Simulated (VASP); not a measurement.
# How the atoms sit in CuO

Tenorite (CuO) in the monoclinic space group C2/c, a = 4.525 Å, b = 3.491 Å, c = 5.100 Å and β = 96.6°. The picture shows the structure after relaxing cell and atoms with PBEsol+U in VASP.

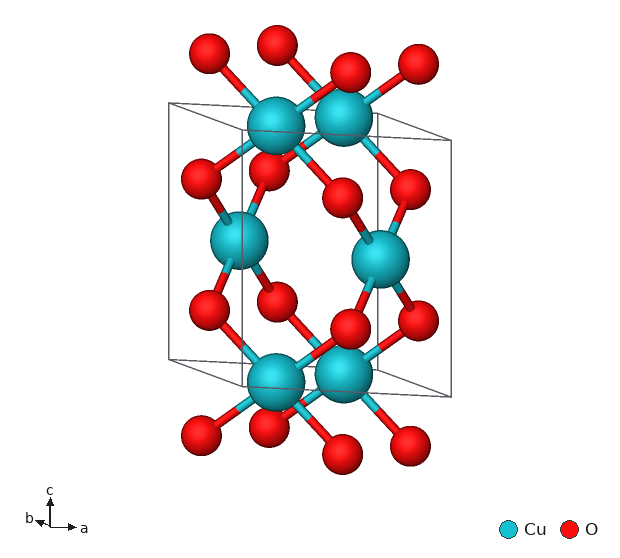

Thin lines mark the conventional cell. Atoms beyond the cell are drawn where they complete the neighbours of those inside.

Each Cu has four O neighbours, 1.92–1.93 Å away, in a flat square. Each O is bound to four Cu. The bonds link all atoms into one three-dimensional net.

With 4 formula units in a cell of 80.0 Å³ the density is 6.60 g/cm³.

Cost of the run (VASP, cell relaxation, PBEsol+U, spin-polarised, CuO, 4 atoms, k-mesh 12×12×6, cutoff 520 eV): 6.6 min of wall time on 8 MPI ranks of Intel Xeon 6975P-C (Granite Rapids), shared host.
